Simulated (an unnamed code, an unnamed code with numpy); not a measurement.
**Carriers in Si**

How do electrons and holes move in Si? Find the band edges, their curvature and the transport coefficients against doping.

Calculated with the unnamed code; DFT PBE, scalar-relativistic, plane waves, PAW.

The experiments to compare with:

“Enhanced near-infrared absorber: two-step fabricated structured black silicon and its device application” (2018, pmc:6179974) reports for Si, diamond cubic, by absorptance spectroscopy with Tauc analysis (unstructured n-type silicon wafer, reference for black silicon, 300 K): band gap (indirect optical gap from Tauc plot of Kubelka-Munk function) 1.12 eV [Extrapolated Tauc tangent of Kubelka-Munk function at room temperature; phonon-assisted …].

This is a report of a sequence of runs, with most program output left out.

The database entry behind the starting cell differs from later determinations by our own check (about 0.1 % short), so it need not match the best structure at ambient conditions.

## (1) Set-up

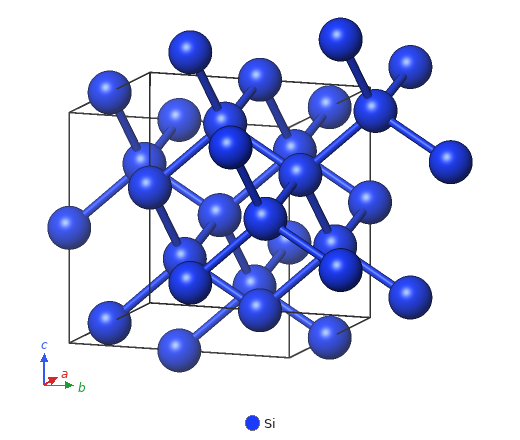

The starting structure, seen from a free direction (silicon blue). 2×1×1 cells are drawn. This picture shows the conventional cell, with its axes. Some periodic images of atoms are drawn too.

## (2) A first look on a coarse mesh

A coarse mesh with broad smearing shows cheaply whether there is a gap and how far the cell is from rest. The later settings follow from it.

input.yaml

```yaml
crystal:
  lattice:
    - [0.0, 2.71356, 2.71356]
    - [2.71356, 0.0, 2.71356]
    - [2.71356, 2.71356, 0.0]
  atoms:
    - { symbol: Si, position: [0.25, 0.25, 0.25] }
    - { symbol: Si, position: [0.0, 0.0, 0.0] }
kpoints:
  mp_grid: { grid: [6, 6, 6] }
hamiltonian:
  xc: pbe
scf:
  occupations: { method: gaussian, width: 0.05 }
output:
  forces: true
  stress: true
  eigenvalues: true
```

On the command line:

```
$ dft run input.yaml --threads 8 --pin off --max-ram 16384MiB --backend cpu --events-out ev --progress --plain --runs-dir out
```

Wall time 0.44 s (8 threads of Intel Xeon at 2.70GHz, shared host); peak memory 0.3 GiB.

Numbers from this step:

* free energy: -1271.5898 eV
* pressure: 2.293 GPa
* energy per atom: -635.7949 eV
* volume per atom: 19.98 Å³
* VBM k: 0, 0, 0
* CBM k: 0, -0.5, -0.5
* gap on the ground-state mesh: 0.7016 eV
* direct gap on the ground-state mesh: 2.558 eV

The cell starts compressed (2.3 GPa), and the mesh shows a gap of 0.70 eV.

## (3) The cell as tabulated

The cell keeps its given size, so that the results do not carry the functional's error in volume. Symmetry or small forces leave the ions in place.

input.yaml, the sections that differ from step 2:

```yaml
kpoints:
  mp_grid: { grid: [10, 10, 10] }
scf:
  occupations: { method: gaussian, width: 0.02 }
output:
  forces: true
  stress: true
  eigenvalues: true
  populations: true
# crystal, hamiltonian: as in step 2
```

Wall time 0.58 s (8 threads); peak memory 0.34 GiB; 1.9 s of CPU time.

Numbers from this step:

| Property | Result |
| --- | --- |
| free energy | -1271.6131 eV |
| pressure | 2.218 GPa |
| energy per atom | -635.8066 eV |
| CBM k | 0, 0.4, 0.4 |
| gap on the ground-state mesh | 0.5759 eV |
| direct gap on the ground-state mesh | 2.562 eV |

Between step 2 and this run (k-mesh 10×10×10 and smearing width 0.02 eV) the value for the gap on the ground-state mesh moves from 0.702 eV to 0.576 eV.

## (4) Band mesh and path

Transport needs the bands over the whole zone. They are solved at fixed density on 16×16×16 points, with empty bands.

input.yaml, the sections that differ from step 3:

```yaml
kpoints:
  mp_grid: { grid: [10, 10, 10] }
  band_path:
    path:
      - [[0.0, 0.0, 0.0], [0.5, 0.0, 0.5], [0.625, 0.25, 0.625]]
      - [[0.375, 0.375, 0.75], [0.0, 0.0, 0.0], [0.5, 0.5, 0.5], [0.5, 0.25, 0.75], [0.5, 0.0, 0.5]]
    npoints: 8
scf:
  occupations: { method: gaussian, width: 0.01 }
  n_extra_bands: 8
output:
  eigenvalues: true
  boltztrap: { nscf_kmesh: [16, 16, 16] }
checkpoint:
  read: start.run
  write: ck
  compress: false
  write_wavefunctions: false
  write_every: 100000
# crystal, hamiltonian: as in step 3
```

It took 0.99 s on 8 threads; peak memory 0.33 GiB.

Numbers from this step:

```yaml
free_energy: -1271.6132 eV
```

The electronic bands at the labelled points (eV, zero at the Fermi level of the run; v1 is the highest filled band, c1 the lowest empty one):

```csv
point,v3,v2,v1,c1,c2,c3,c4
Γ,-0.29,-0.29,-0.29,2.27,2.27,2.27,3.10
X,-8.11,-3.14,-3.14,0.42,0.42,9.84,9.84
U,-7.52,-4.60,-2.72,0.91,3.84,7.18,7.73
jump to K,-7.52,-4.60,-2.72,0.91,3.84,7.18,7.73
Γ,-0.29,-0.29,-0.29,2.27,2.27,2.27,3.10
L,-7.27,-1.49,-1.49,1.25,3.05,3.05,7.44
W,-7.95,-4.15,-4.15,3.98,3.98,4.72,4.72
X,-8.11,-3.14,-3.14,0.42,0.42,9.84,9.84
```

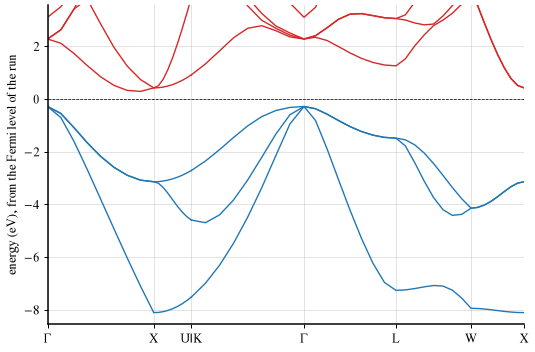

Electronic bands along the path; lines of filled and empty bands in two colours.

The path shows an indirect gap of 0.57 eV (valence top at Γ, conduction bottom between Γ and X). The least direct gap is 2.56 eV.

## (5) Locating the extrema

An extremum need not lie on a mesh point. Small steps around each candidate give slope and curvature, and a Newton step moves towards the true extremum.

input.yaml, the sections that differ from step 4:

```yaml
kpoints:
  mp_grid: { grid: [10, 10, 10] }
output:
  eigenvalues: true
  eigenstates:
    kpoints:
      - [0.0, 0.4375, 0.4375]
      - [0.0, 0.464563294, 0.464563294]
      - [0.027063294, 0.4375, 0.464563294]
      - [0.027063294, 0.464563294, 0.4375]
      - [0.019136639, 0.456636639, 0.475773277]
      - [-0.019136639, 0.456636639, 0.4375]
      - [0.019136639, 0.475773277, 0.456636639]
      - [-0.019136639, 0.4375, 0.456636639]
      - [0.038273277, 0.456636639, 0.456636639]
      - [0.0, 0.418363361, 0.456636639]
      - [0.0, 0.410436706, 0.410436706]
      - [-0.027063294, 0.4375, 0.410436706]
      - [-0.027063294, 0.410436706, 0.4375]
      - [-0.019136639, 0.418363361, 0.399226723]
      - [0.019136639, 0.418363361, 0.4375]
      - [-0.019136639, 0.399226723, 0.418363361]
      - [0.019136639, 0.4375, 0.418363361]
      - [-0.038273277, 0.418363361, 0.418363361]
      - [0.0, 0.456636639, 0.418363361]
# crystal, hamiltonian, scf, checkpoint: as in step 4
```

The job ended after 0.62 s (8 threads; peak memory 0.32 GiB).

## (6) Search between mesh points

input.yaml, the sections that differ from step 5:

```yaml
output:
  eigenvalues: true
  eigenstates:
    kpoints:
      - [0.0, 0.423334233, 0.423334233]
      - [0.0, 0.432355331, 0.432355331]
      - [0.009021098, 0.423334233, 0.432355331]
      - [0.009021098, 0.432355331, 0.423334233]
      - [0.00637888, 0.429713112, 0.436091992]
      - [-0.00637888, 0.429713112, 0.423334233]
      - [0.00637888, 0.436091992, 0.429713112]
      - [-0.00637888, 0.423334233, 0.429713112]
      - [0.012757759, 0.429713112, 0.429713112]
      - [0.0, 0.416955353, 0.429713112]
      - [0.0, 0.414313135, 0.414313135]
      - [-0.009021098, 0.423334233, 0.414313135]
      - [-0.009021098, 0.414313135, 0.423334233]
      - [-0.00637888, 0.416955353, 0.410576474]
      - [0.00637888, 0.416955353, 0.423334233]
      - [-0.00637888, 0.410576474, 0.416955353]
      - [0.00637888, 0.423334233, 0.416955353]
      - [-0.012757759, 0.416955353, 0.416955353]
      - [0.0, 0.429713112, 0.416955353]
# crystal, kpoints, hamiltonian, scf, checkpoint: as in step 5
```

Elapsed: 0.66 s, on 8 threads; peak memory 0.33 GiB; 2.2 s of CPU time.

## (7) Effective masses

The curvature is taken from levels at small steps around each extremum, in 13 directions and at two step lengths.

input.yaml, the sections that differ from step 6:

```yaml
output:
  eigenvalues: true
  eigenstates:
    kpoints:
      - [0.0, 0.421057535, 0.421057535]
      - [0.0, 0.424512547, 0.424512547]
      - [0.003455012, 0.421057535, 0.424512547]
      - [0.003455012, 0.424512547, 0.421057535]
      - [0.002443062, 0.423500597, 0.42594366]
      - [-0.002443062, 0.423500597, 0.421057535]
      - [0.002443062, 0.42594366, 0.423500597]
      - [-0.002443062, 0.421057535, 0.423500597]
      [... 151 more points cut here ...]
# crystal, kpoints, hamiltonian, scf, checkpoint: as in step 6
```

It took 0.8 s on 8 threads; peak memory 0.33 GiB; 3.7 s of CPU time.

This step gave:

| Item | Value |
| --- | --- |
| gap | 0.5666 eV |
| least direct gap at the extrema | 2.562 eV |

Principal masses from central differences at 0.008 and 0.03 1/Å; none where several bands meet, where no mass tensor could be fitted or where the gap at the point is too small for a parabola. Band extrema:

```csv
band,point,k1,k2,k3,valleys in the zone,degeneracy,E - E_VBM (eV),direct gap there (eV),m1 (m_e),m2 (m_e),m3 (m_e),DOS mass of one valley (m_e),conductivity mass (m_e),non-parabolicity (1/eV)
conduction,Γ-X 0.84,0,0.4211,0.4211,6,1,0.5666,3.325,0.193,0.193,0.956,0.329,0.263,-
conduction,L,0,0,-0.5,4,1,1.543,2.743,0.128,0.128,1.85,0.312,0.186,-
valence,Γ,0,0,0,1,3,0,2.562,-,-,-,-,-,-
```

Cartesian directions of the cell. Directional masses, by row:

```csv
band,point,branch from the edge,offset from the edge (eV),m along 100 (m_e),m along 010 (m_e),m along 001 (m_e),m along 110 (m_e),m along 101 (m_e),m along 011 (m_e),m along 111 (m_e)
conduction,Γ-X 0.84,1,0,0.957,0.193,0.193,0.321,0.321,0.193,0.263
conduction,L,1,0,0.186,0.186,0.186,0.338,0.128,0.128,0.143
valence,Γ,1,0,0.265,0.265,0.265,2.68,2.68,2.68,0.665
valence,Γ,2,0,0.265,0.265,0.265,0.265,0.265,0.265,0.665
valence,Γ,3,0,0.168,0.168,0.168,0.107,0.107,0.107,0.0954
```

Band alignment, in eV, zero at the valence-band maximum:

```csv
,energy (eV)
conduction Γ-X 0.84,0.57
conduction L,1.54
valence Γ,0.00
valence Γ,0.00
valence Γ,0.00
```

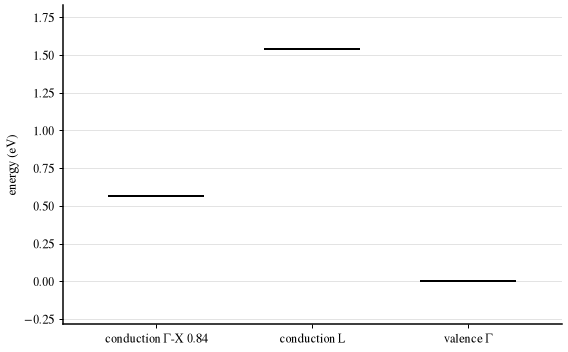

Band alignment.

The refined gap is 0.567 eV, 9 meV under the value on the ground-state mesh, which misses an extremum. The valence top is threefold here, which spin–orbit coupling would split.

## (8) Boltzmann transport at constant relaxation time

Boltzmann transport with one relaxation time: doping only moves the chemical potential, and τ drops out of the Seebeck and Hall coefficients.

This step: DFT PBE, scalar-relativistic, plane waves, PAW (unnamed code with numpy post-processing).

Numbers from this step:

* hole density-of-states mass at 300 K: 0.933 m_e, all valleys
* electron density-of-states mass at 300 K: 1.1 m_e, all valleys; rough where light
* gap used: 0.5666 eV

Rigid bands, constant relaxation time; rows that the mesh does not resolve are left out; x, y and z agree. Transport, by row, the first 40 of 48 rows:

```csv
T (K),"doping (cm^-3, + holes)",mu - E_VBM (eV),S x (uV/K),sigma/tau x (1/(Ω m s)),kappa_e/tau x (W/(m K s)),S² sigma/tau x (W/(m K² s)),"R_H, B along z (cm³/C)",Lorenz number (1e-8 V²/K²),conductivity mass (m_e),minority/majority carriers,mean S with tau ~ 1/DOS (uV/K)
300,-1.00e21,0.8295,-50.2,7.79e19,5.54e14,1.96e11,-0.00334,2.37,0.362,2.60e-16,-31.4
300,-3.00e20,0.7007,-80.3,2.56e19,1.83e14,1.65e11,-0.0156,2.38,0.331,1.30e-13,-33.5
300,-1.00e20,0.6281,-129.6,9.49e18,6.12e13,1.59e11,-0.0523,2.15,0.297,6.30e-12,-78.3
300,-3.00e19,0.577,-212.5,3.00e18,1.77e13,1.36e11,-0.179,1.97,0.282,1.50e-10,-159.5
300,-1.00e19,0.5423,-300.6,1.02e18,5.80e12,9.19e10,-0.541,1.9,0.277,1.80e-9,-246.8
300,-3.00e18,0.509,-402,3.07e17,1.73e12,4.96e10,-1.81,1.87,0.275,2.10e-8,-347.9
300,-1.00e18,0.4799,-496,1.02e17,5.74e11,2.52e10,-5.42,1.87,0.275,2.00e-7,-441.8
300,-1.00e17,0.4201,-694.1,1.03e16,5.76e10,4.94e9,-54.2,1.87,0.275,2.00e-5,-639.8
300,1.00e17,0.1401,717.6,8.53e15,6.01e10,4.39e9,65.9,2.35,0.33,2.00e-5,626.9
300,1.00e18,0.0802,519.7,8.55e16,5.98e11,2.31e10,6.58,2.33,0.33,2.00e-7,428.9
300,3.00e18,0.051,426.1,2.58e17,1.80e12,4.68e10,2.18,2.32,0.328,2.10e-8,335
300,1.00e19,0.0172,325.9,8.72e17,6.01e12,9.26e10,0.645,2.3,0.323,1.70e-9,234.4
300,3.00e19,-0.0181,240.8,2.69e18,1.79e13,1.56e11,0.208,2.22,0.314,1.50e-10,151.2
300,1.00e20,-0.0666,157.9,9.30e18,5.57e13,2.32e11,0.058,2,0.303,6.70e-12,95.1
300,3.00e20,-0.1319,84.3,2.75e19,1.66e14,1.95e11,0.0175,2.01,0.307,1.80e-13,68.9
300,1.00e21,-0.287,33.8,7.93e19,5.70e14,9.06e10,0.00467,2.4,0.355,1.30e-16,15.3
600,-1.00e21,0.8195,-92.3,7.80e19,1.05e15,6.65e11,-0.00344,2.25,0.361,1.00e-8,-57.8
600,-3.00e20,0.6776,-151,2.49e19,3.37e14,5.68e11,-0.0143,2.25,0.339,5.40e-7,-87.2
600,-1.00e20,0.5906,-222,8.77e18,1.14e14,4.32e11,-0.0475,2.17,0.321,8.70e-6,-151.9
600,-3.00e19,0.5162,-315.5,2.70e18,3.46e13,2.69e11,-0.164,2.13,0.313,1.20e-4,-244.3
600,-1.00e19,0.4557,-405.6,9.11e17,1.27e13,1.50e11,-0.494,2.31,0.31,0.0012,-334.4
600,-3.00e18,0.3928,-491,2.81e17,7.65e12,6.77e10,-1.57,4.54,0.305,0.013,-421.9
600,-1.00e18,0.3403,-471.3,1.11e17,1.19e13,2.47e10,-3.33,17.9,-,0.099,-416.5
600,-1.00e17,0.2879,-88.7,6.40e16,1.91e13,5.03e8,-0.759,49.9,-,0.75,-90.8
600,1.00e17,0.2732,84.8,6.38e16,1.92e13,4.59e8,1.37,50.2,-,0.75,62.4
600,1.00e18,0.2207,478.1,1.09e17,1.19e13,2.49e10,3.81,18.2,-,0.099,416.1
600,3.00e18,0.1683,502.2,2.75e17,7.13e12,6.93e10,1.79,4.33,0.312,0.013,433.7
600,1.00e19,0.1054,417,8.95e17,1.06e13,1.56e11,0.561,1.98,0.315,0.0012,349.1
600,3.00e19,0.0451,325.4,2.68e18,2.83e13,2.84e11,0.186,1.76,0.315,1.20e-4,261.6
600,1.00e20,-0.0286,226,8.95e18,9.32e13,4.57e11,0.0543,1.74,0.315,8.90e-6,175
600,3.00e20,-0.1157,139.8,2.63e19,2.90e14,5.13e11,0.0172,1.84,0.322,5.50e-7,108.1
600,1.00e21,-0.2786,67.6,7.82e19,1.05e15,3.57e11,0.00474,2.24,0.361,7.10e-9,37.8
900,-1.00e21,0.8022,-127.5,7.79e19,1.50e15,1.27e12,-0.00348,2.15,0.362,5.30e-6,-84
900,-3.00e20,0.6415,-203.1,2.44e19,4.72e14,1.00e12,-0.0134,2.15,0.347,1.40e-4,-135.9
900,-1.00e20,0.5336,-282.9,8.38e18,1.75e14,6.70e11,-0.0427,2.33,0.337,0.0017,-208.5
900,-3.00e19,0.433,-359.8,2.64e18,1.05e14,3.42e11,-0.135,4.42,0.326,0.02,-284.8
900,-1.00e19,0.3557,-326.3,1.13e18,1.53e14,1.21e11,-0.24,15,-,0.14,-262.7
900,-3.00e18,0.3056,-147.3,7.97e17,2.03e14,1.73e10,-0.116,28.3,-,0.51,-110.8
900,-1.00e18,0.2884,-52.9,7.61e17,2.11e14,2.12e9,-0.00689,30.9,-,0.8,-30.4
900,-1.00e17,0.2804,-6.8,7.56e17,2.12e14,35400000,0.049,31.2,-,0.98,8.7
```

Mean of the diagonal. Table of Seebeck coefficient by p-type doping:

```csv
p-type doping (cm^-3),300 K (μV/K),600 K (μV/K),900 K (μV/K)
1.0e17,718,84.8,3.5
1.0e18,520,478,49.4
3.0e18,426,502,143
1.0e19,326,417,319
3.0e19,241,325,349
1.0e20,158,226,268
3.0e20,84.3,140,181
1.0e21,33.8,67.6,100
```

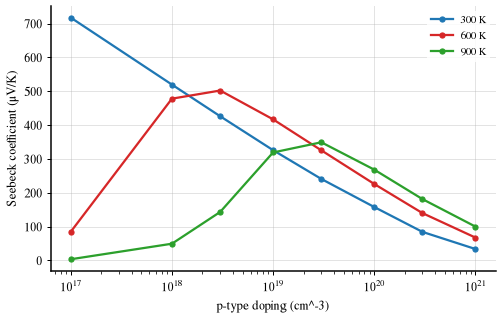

Seebeck coefficient against p-type doping.

The density of states by energy, zero at the valence-band maximum; read off at these points:

```csv
energy (eV),density of states (states/eV/cell)
-1.48,1.27
-1.44,1.25
-1.40,1.23
-1.30,1.24
-1.20,1.17
-1.00,0.71
-0.80,0.479
-0.60,0.387
-0.40,0.296
-0.20,0.173
0.00,0.01
0.20,0
0.40,0
0.60,0.0530
0.80,0.278
1.00,0.363
1.20,0.422
1.40,0.502
1.60,0.718
1.80,0.983
2.00,1.19
```

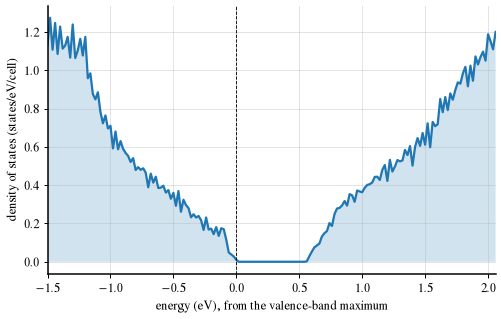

Density of states against energy.

The hot, lightly doped rows show conduction by both carriers. Its onset is set by the gap, which a semilocal level does not get right.

Settings: bands on 16×16×16 points, 940 star functions (5 a point), sums on 99×99×99; no shift of the gap.

The thermal density-of-states mass of electrons, 1.1 mₑ, agrees with 1.1 mₑ from the curvature and the valley count.

## (9) Results

```json
{"gap": "0.567 eV, indirect", "valence-band maximum": "Γ", "conduction-band minimum": "Γ–X at 0.84", "electron masses (mₑ)": "0.193, 0.193, 0.956", "electron valleys": "6", "hole masses along [100], from the top branch down (mₑ)": "0.265, 0.265, 0.168", "hole masses along [111], from the top branch down (mₑ)": "0.665, 0.665, 0.0954", "Seebeck coefficient at 300 K, n-type 1e19 cm⁻³ (x, y, z)": "-301, -301, -301 µV/K", "Seebeck coefficient at 300 K, p-type 1e19 cm⁻³ (x, y, z)": "326, 326, 326 µV/K"}
```

In words: Si has an indirect gap of 0.57 eV at this level, from Γ to Γ–X at 0.84, with conductivity masses of 0.26 mₑ (from the curvature) for electrons and 0.33 mₑ (thermal average) for holes. The conduction valley is strongly anisotropic: its heaviest mass is 5.0 times its lightest. The valence top is 3-fold degenerate, so holes have several branches whose masses depend on direction. At 1e20 cm⁻³ and 300 K the power factor over τ is larger for holes, by a factor of 1.5; equal relaxation times are assumed, which favours heavy bands. At low doping and high temperature, carriers excited across this gap cut the Seebeck coefficient and raise the Lorenz number. Between 1e17 and 1e18 cm⁻³ the Seebeck coefficient of holes falls by 198 µV/K, the (k/e) ln 10 = 198 µV/K a decade of a non-degenerate gas. At 300 K and 1e18 cm⁻³ the holes give a Lorenz number of 2.33e-8 V²/K², against 1.86e-8 for one parabolic band: non-parabolic or further bands raise it, and so does an edge that the interpolation resolves poorly, so the value is rough. Semilocal functionals usually give gaps that are too small, and light masses that are too light along with them. The cell is held at the given size, where this functional leaves a pressure of 2.2 GPa; gaps, masses and elastic constants belong to that cell. Without spin–orbit coupling the valence top is threefold; the coupling would split off one band and change the heavy-hole masses.

Comparison with the measured values:

| quantity | measured | PBE |
| --- | --- | --- |
| band gap (least gap) (eV) | 1.12 | 0.57 (-0.55 eV) |

Measured values from pmc:6179974 (2018).

How well it matches: The band gap is off by -0.55 eV: a clear miss. Local and semilocal functionals usually give gaps below the measured ones. An optical gap can lie under the band gap by the exciton's binding. Zero-point and thermal motion shift the measured gap.

[Launcher and loader lines and one remark on files are left out of these logs.]

[Logs are printed without paths, hosts, clocks, repeated set-up lines and the standing remarks that a program may print on its own settings, such as how far it seeks lower states.]

[Hosts, paths, dates, database ids (printed as entryN), source tags and the programs' standing remarks are cut or masked in the printed files.]
